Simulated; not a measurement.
## Geometry relaxation, with input and output: HfB$_{2}$ (part 1 of 2)

The run: geometry relaxation of HfB$_{2}$ (3 atoms in the cell). Method and program: DFT, PBE, plane waves, PAW, no spin polarisation.

The structure derives from an entry of the Crystallography Open Database. Figures and captions count atoms from 1; the log counts them from 0 in places.

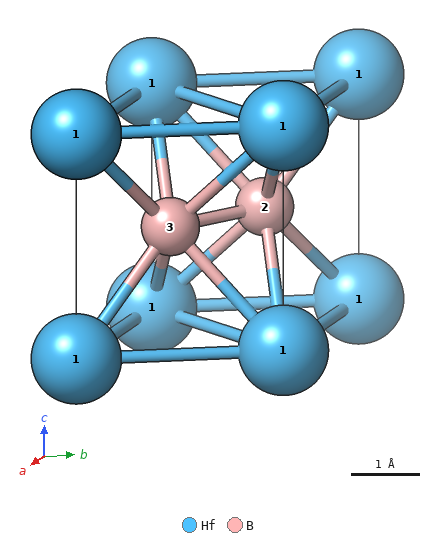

Fig. 1: The starting structure (ball-and-stick view of the cell of the calculation, seen slightly off an axis; atoms are numbered from 1 in the order of the input). Near neighbours in the crystal (not all of them lie inside the picture): Hf has 12 B at 2.47 Å and 6 Hf at 3.08 Å; B has 3 B at 1.78 Å and 6 Hf at 2.47 Å.

### Input
```yaml
crystal:
  lattice:
    - [3.0837128, 0.0, 0.0]
    - [-1.5418564, 2.6705736228, 0.0]
    - [0.0, 0.0, 3.4250053359]
  atoms:
    - { symbol: Hf, position: [0.0, 0.0, 0.0] }
    - { symbol: B, position: [0.3333333333, 0.6666666667, 0.5] }
    - { symbol: B, position: [0.6666666667, 0.3333333333, 0.5] }
basis:
  ecutwfc: 240.0
kpoints:
  mp_grid: { grid: [15, 15, 12] }
hamiltonian:
  xc: pbe
scf:
  occupations: { method: fermi_dirac, width: 0.15 }
output:
  forces: true
  stress: true
  eigenvalues: true
relax:
  adjacent_minimum: "off"
  f_tol: 0.01
  max_steps: 30
  cell: { stress_tol: 0.1, fix: [volume] }
```

Launched with:
```bash
dft run input.yaml --threads 1 --pin off --max-ram 2560MiB --backend cpu --events-out ev --progress --plain --runs-dir out
```

### What the program printed
```
Warning: basis.ecutwfc = 240 eV is below the records' recommended 420 eV, and the density's cutoff is lower with it unless basis.ecutrho_ratio is high enough to keep the records' density cutoff: compare with a run at a higher cutoff
Engine: dft, x86_64-unknown-linux-gnu
Pseudopotentials: kind: paw
Pseudopotential: Hf, paw, valence charge 26, recommended cutoff 420 eV (normal), Hf.paw
Pseudopotential: B, paw, valence charge 3, recommended cutoff 420 eV (normal), B.paw
Functional definition: PBE
  parameter kappa = 0.804
  parameter beta = 0.06672455060314922
  exchange = pbe_x(kappa = kappa, mu = beta*pi^2/3)
  correlation = pbe_c(beta = beta)
Crystal: 3 atoms, lattice volume = 28.206 Å³
Basis set: ecut = 240 eV, 225 PW (Γ), exchange–correlation on 32×32×36 points (8 copies of the dense FFT grid, shifted against one another)
Bands: 20, of which v1, the nominal top of the filled ones, is band 16 counted from 1 (15 counted from 0)
Symmetry: 24 space group operations
Space group: P6/mmm (ITA 191), of the structure as read, at distance tolerance 3.0e-5 Å
k-points: 189 of 2700
Non-local potential: Hf, projectors of the file, l = 0: 3, l = 1: 2, l = 2: 2, l = 3: 3
Non-local potential: B, projectors of the file, l = 0: 2, l = 1: 2, l = 2: 1
PAW form: soft (Blöchl's): semilocal exchange-correlation on the pseudo side does not see the compensation charge
PAW one-centre angular grid: Hf, 590 points (default); XC on 64 Gauss nodes
PAW one-centre angular grid: B, 110 points (default); XC on 64 Gauss nodes
Initial density: superposition of atomic densities (neutral atoms: chi_scale 0, normalization atom), corrected by the library's trained network
Initial wavefunctions: pseudopotential atomic-orbital guess
Functional: x = pbe(κ = 0.804, μ = 0.2195149727645171), c = pbe(β = 0.06672455060314922)
SCF iter   1: F=—  HF=-16034.727381 eV  |F-HF|=—  |Δ(HF+E_count)|=         —  Δρ=1.68e-2  dr2=3.57e-2  ethr=1.77e-3  ⟨swp⟩=4.3  Hψ=14578  notcnv=0
preconditioner: auto → none  [metal: Δε(μ)=0.087 eV  Ē_g=17.679 eV  σ=0.150 eV  W_gap=0.14  n_scr=8 (ndim 8)  ℏωp=38.3 eV  f_vac=0.000  D(μ)=0.24/eV (n_scr^D=0)  sad-step TF]
SCF iter   2: F=—  HF=-16034.366342 eV  |F-HF|=—  |Δ(HF+E_count)|=   3.61e-1  Δρ=7.77e-3  dr2=2.10e-2  ethr=1.12e-4  ⟨swp⟩=2.0  Hψ=9071  notcnv=0
SCF iter   3: F=—  HF=-16034.340232 eV  |F-HF|=—  |Δ(HF+E_count)|=   2.61e-2  Δρ=5.41e-3  dr2=1.69e-2  ethr=6.57e-5  ⟨swp⟩=2.0  Hψ=7118  notcnv=0
SCF iter   4: F=—  HF=-16034.334279 eV  |F-HF|=—  |Δ(HF+E_count)|=   5.95e-3  Δρ=1.77e-3  dr2=1.06e-3  ethr=5.29e-5  ⟨swp⟩=2.4  Hψ=6746  notcnv=0
SCF iter   5: F=—  HF=-16034.334166 eV  |F-HF|=—  |Δ(HF+E_count)|=   1.14e-4  Δρ=4.61e-4  dr2=3.88e-5  ethr=3.31e-6  ⟨swp⟩=1.5  Hψ=5020  notcnv=0
SCF iter   6: F=—  HF=-16034.333983 eV  |F-HF|=—  |Δ(HF+E_count)|=   1.83e-4  Δρ=3.95e-5  dr2=2.48e-7  ethr=1.21e-7  ⟨swp⟩=2.0  Hψ=6501  notcnv=0
SCF iter   7: F=-16034.333983 eV  HF=-16034.333983 eV  |F-HF|=1.67e-10  |Δ(HF+E_count)|=   5.42e-8  Δρ=3.87e-6  dr2=1.90e-9  ethr=3.13e-10  ⟨swp⟩=4.9  Hψ=14453  notcnv=0
SCF 1 converged in 7 iterations: F = -16034.333983 eV  dr2 = 1.90e-9
  greatest PAW one-centre occupation: 1.001 electrons in one spin orbital (limit 2), on the Hf atom at site 0 (counted from 0), in its partial waves of l = 1
relax step   1: F+E_penalty+E_count = -16034.33398285 eV  Δ(F+E_penalty+E_count) = +0.000e0 eV  max|allowed force component| = 1.480e-16 eV/Å  Δτ_max = 0.0000 Å  P = +16.692 GPa  Ω = 28.206 Å³  fix = [volume]  reactions: volume +16.692 GPa  (7 SCF iters, dr2 threshold 1.00e-7 eV, accepted)
Initial density: handed on by an earlier stage of this run
Initial wavefunctions: those handed on with the density
iter 1 solved again at ethr=2.24e-7 eV; its pass at ethr=3.10e-3 eV (dr2=7.15e-5 eV) is discarded
SCF iter   1: F=—  HF=-16034.335702 eV  |F-HF|=—  |Δ(HF+E_count)|=         —  Δρ=5.51e-4  dr2=8.19e-5  ethr=2.24e-7  ⟨swp⟩=2.1  Hψ=19367  notcnv=0
preconditioner: auto → none  [metal: Δε(μ)=0.079 eV  Ē_g=18.952 eV  σ=0.150 eV  W_gap=0.13  n_scr=8 (ndim 8)  ℏωp=38.3 eV  f_vac=0.000  D(μ)=0.24/eV (n_scr^D=0)]
SCF iter   2: F=—  HF=-16034.335504 eV  |F-HF|=—  |Δ(HF+E_count)|=   1.97e-4  Δρ=2.06e-4  dr2=9.40e-6  ethr=2.24e-7  ⟨swp⟩=2.0  Hψ=4730  notcnv=0
SCF iter   3: F=—  HF=-16034.335501 eV  |F-HF|=—  |Δ(HF+E_count)|=   2.91e-6  Δρ=8.41e-5  dr2=1.91e-6  ethr=2.94e-8  ⟨swp⟩=2.2  Hψ=6582  notcnv=0
SCF iter   4: F=-16034.335501 eV  HF=-16034.335501 eV  |F-HF|=1.57e-8  |Δ(HF+E_count)|=   6.08e-7  Δρ=2.04e-5  dr2=4.30e-8  ethr=9.37e-10  ⟨swp⟩=2.4  Hψ=12479  notcnv=0
SCF 2 converged in 4 iterations: F = -16034.335501 eV  dr2 = 4.30e-8
relax step   2: F+E_penalty+E_count = -16034.33550083 eV  Δ(F+E_penalty+E_count) = -1.518e-3 eV  max|allowed force component| = 1.665e-16 eV/Å  Δτ_max = 0.0000 Å  P = +16.582 GPa  Ω = 28.206 Å³  energy of the carried Pulay correction = +1.529e-3 eV  fix = [volume]  (4 SCF iters, dr2 threshold 3.00e-7 eV, rejected (line search))
iter 1 solved again at ethr=5.81e-8 eV; its pass at ethr=3.10e-3 eV (dr2=1.86e-5 eV) is discarded
SCF iter   1: F=—  HF=-16034.335122 eV  |F-HF|=—  |Δ(HF+E_count)|=         —  Δρ=2.70e-4  dr2=2.10e-5  ethr=5.81e-8  ⟨swp⟩=2.1  Hψ=19168  notcnv=0
preconditioner: auto → none  [metal: Δε(μ)=0.082 eV  Ē_g=18.950 eV  σ=0.150 eV  W_gap=0.13  n_scr=8 (ndim 8)  ℏωp=38.3 eV  f_vac=0.000  D(μ)=0.24/eV (n_scr^D=0)]
SCF iter   2: F=—  HF=-16034.334941 eV  |F-HF|=—  |Δ(HF+E_count)|=   1.82e-4  Δρ=9.87e-5  dr2=2.41e-6  ethr=5.81e-8  ⟨swp⟩=2.0  Hψ=4728  notcnv=0
SCF iter   3: F=—  HF=-16034.334935 eV  |F-HF|=—  |Δ(HF+E_count)|=   5.19e-6  Δρ=4.07e-5  dr2=4.42e-7  ethr=7.53e-9  ⟨swp⟩=2.2  Hψ=6532  notcnv=0
SCF iter   4: F=—  HF=-16034.334935 eV  |F-HF|=—  |Δ(HF+E_count)|=   1.42e-7  Δρ=9.63e-6  dr2=9.70e-9  ethr=1.38e-9  ⟨swp⟩=2.0  Hψ=4731  notcnv=0
SCF iter   5: F=—  HF=-16034.334935 eV  |F-HF|=—  |Δ(HF+E_count)|=   2.54e-9  Δρ=1.06e-6  dr2=1.49e-10  ethr=3.03e-11  ⟨swp⟩=2.2  Hψ=6017  notcnv=0
SCF iter   6: F=-16034.334935 eV  HF=-16034.334935 eV  |F-HF|=7.28e-12  |Δ(HF+E_count)|=  6.00e-11  Δρ=3.26e-7  dr2=8.36e-12  ethr=1.00e-12  ⟨swp⟩=3.5  Hψ=10766  notcnv=0
SCF 3 converged in 6 iterations: F = -16034.334935 eV  dr2 = 8.36e-12
relax step   3: F+E_penalty+E_count = -16034.33493533 eV  Δ(F+E_penalty+E_count) = -9.525e-4 eV  max|allowed force component| = 1.665e-16 eV/Å  Δτ_max = 0.0000 Å  P = +16.639 GPa  Ω = 28.206 Å³  energy of the carried Pulay correction = +7.547e-4 eV  fix = [volume]  reactions: volume +16.639 GPa  (6 SCF iters, accepted)
Initial wavefunctions: pseudopotential atomic-orbital guess (no wavefunctions were taken with the density)
iter 1 solved again at ethr=3.87e-9 eV; its pass at ethr=3.10e-3 eV (dr2=1.24e-6 eV) is discarded
SCF iter   1: F=—  HF=-16034.335887 eV  |F-HF|=—  |Δ(HF+E_count)|=         —  Δρ=3.58e-5  dr2=7.90e-8  ethr=3.87e-9  ⟨swp⟩=3.1  Hψ=25453  notcnv=0
preconditioner: auto → none  [metal: Δε(μ)=0.081 eV  Ē_g=18.950 eV  σ=0.150 eV  W_gap=0.13  n_scr=8 (ndim 8)  ℏωp=38.3 eV  f_vac=0.000  D(μ)=0.24/eV (n_scr^D=0)]
SCF iter   2: F=—  HF=-16034.335709 eV  |F-HF|=—  |Δ(HF+E_count)|=   1.78e-4  Δρ=1.80e-5  dr2=2.94e-8  ethr=2.47e-10  ⟨swp⟩=2.0  Hψ=6841  notcnv=0
SCF iter   3: F=—  HF=-16034.335709 eV  |F-HF|=—  |Δ(HF+E_count)|=   5.70e-8  Δρ=7.78e-6  dr2=3.24e-8  ethr=9.18e-11  ⟨swp⟩=2.0  Hψ=6562  notcnv=0
SCF iter   4: F=—  HF=-16034.335709 eV  |F-HF|=—  |Δ(HF+E_count)|=   1.19e-8  Δρ=1.48e-6  dr2=8.43e-10  ethr=9.18e-11  ⟨swp⟩=2.0  Hψ=6463  notcnv=0
SCF iter   5: F=-16034.335709 eV  HF=-16034.335709 eV  |F-HF|=9.09e-12  |Δ(HF+E_count)|=  1.75e-10  Δρ=3.96e-7  dr2=1.61e-11  ethr=1.00e-12  ⟨swp⟩=2.5  Hψ=12510  notcnv=0
SCF 4 converged in 5 iterations: F = -16034.335709 eV  dr2 = 1.61e-11
relax step   4: F+E_penalty+E_count = -16034.33570887 eV  Δ(F+E_penalty+E_count) = -7.735e-4 eV  max|allowed force component| = 1.789e-16 eV/Å  Δτ_max = 0.0000 Å  P = +16.571 GPa  Ω = 28.206 Å³  fix = [volume]  reactions: volume +16.571 GPa  stress off target by 4.08e-1 GPa on what of the cell is left free  SCF on the basis re-selected at this cell (its energy is not comparable with the rows above)  (5 SCF iters)
basis re-selected at this cell: Δ(F+E_penalty+E_count) = -7.735e-4 eV, ΔP = -0.068 GPa vs the last step (what re-selecting the basis moved, of the pressure what is left beyond the Pulay correction that the steps carried, after the strain that the cell walked since its last selection, with what the two solves' SCF thresholds leave and, on support functions, any second-order correction that the steps lacked; it is no measure of the basis error at this ecutwfc). This SCF's stress stands 4.08e-1 GPa from its target on what of the cell is left free (relax.cell.stress_tol is 1.00e-1 GPa) and its largest allowed force component is 1.79e-16 eV/Å (relax.f_tol is 1.00e-2 eV/Å): not within both, so this SCF does not close the relaxation
iter 1 solved again at ethr=9.85e-9 eV; its pass at ethr=3.10e-3 eV (dr2=3.15e-6 eV) is discarded
SCF iter   1: F=—  HF=-16034.336227 eV  |F-HF|=—  |Δ(HF+E_count)|=         —  Δρ=1.16e-4  dr2=3.60e-6  ethr=9.85e-9  ⟨swp⟩=2.1  Hψ=19174  notcnv=0
preconditioner: auto → none  [metal: Δε(μ)=0.080 eV  Ē_g=18.950 eV  σ=0.150 eV  W_gap=0.13  n_scr=8 (ndim 8)  ℏωp=38.3 eV  f_vac=0.000  D(μ)=0.24/eV (n_scr^D=0)]
SCF iter   2: F=—  HF=-16034.336052 eV  |F-HF|=—  |Δ(HF+E_count)|=   1.75e-4  Δρ=4.26e-5  dr2=3.96e-7  ethr=9.85e-9  ⟨swp⟩=2.0  Hψ=4726  notcnv=0
SCF iter   3: F=-16034.336052 eV  HF=-16034.336052 eV  |F-HF|=6.92e-8  |Δ(HF+E_count)|=   1.22e-7  Δρ=1.73e-5  dr2=8.78e-8  ethr=9.37e-10  ⟨swp⟩=4.2  Hψ=11989  notcnv=0
SCF 5 converged in 3 iterations: F = -16034.336052 eV  dr2 = 8.78e-8
relax step   5: F+E_penalty+E_count = -16034.33605162 eV  Δ(F+E_penalty+E_count) = -3.427e-4 eV  max|allowed force component| = 1.789e-16 eV/Å  Δτ_max = 0.0000 Å  P = +16.550 GPa  Ω = 28.206 Å³  energy of the carried Pulay correction = +3.069e-4 eV  fix = [volume]  reactions: volume +16.550 GPa  (3 SCF iters, dr2 threshold 3.00e-7 eV, accepted)
iter 1 solved again at ethr=5.68e-9 eV; its pass at ethr=3.10e-3 eV (dr2=1.82e-6 eV) is discarded
SCF iter   1: F=—  HF=-16034.334562 eV  |F-HF|=—  |Δ(HF+E_count)|=         —  Δρ=2.68e-5  dr2=1.26e-7  ethr=5.68e-9  ⟨swp⟩=3.0  Hψ=25316  notcnv=0
SCF iter   2: F=—  HF=-16034.334388 eV  |F-HF|=—  |Δ(HF+E_count)|=   1.74e-4  Δρ=1.04e-5  dr2=8.28e-9  ethr=3.92e-10  ⟨swp⟩=2.0  Hψ=6758  notcnv=0
SCF iter   3: F=—  HF=-16034.334388 eV  |F-HF|=—  |Δ(HF+E_count)|=   2.94e-9  Δρ=4.51e-6  dr2=5.15e-9  ethr=2.59e-11  ⟨swp⟩=2.0  Hψ=6852  notcnv=0
SCF iter   4: F=—  HF=-16034.334388 eV  |F-HF|=—  |Δ(HF+E_count)|=   1.12e-9  Δρ=1.20e-6  dr2=3.19e-10  ethr=1.61e-11  ⟨swp⟩=2.0  Hψ=4792  notcnv=0
SCF iter   5: F=-16034.334388 eV  HF=-16034.334388 eV  |F-HF|=3.64e-12  |Δ(HF+E_count)|=  2.00e-11  Δρ=1.51e-7  dr2=2.45e-12  ethr=1.00e-12  ⟨swp⟩=3.9  Hψ=11129  notcnv=0
SCF 6 converged in 5 iterations: F = -16034.334388 eV  dr2 = 2.45e-12
```

Run time: the PBE fixed-volume relaxation behind this (3 atoms in its input) needed 30 s of wall time on one thread of Intel Xeon Platinum 8259CL (Skylake/Cascade Lake), with a peak memory of 0.49 GiB. The host was shared, so the time is rough. The program was a development build.
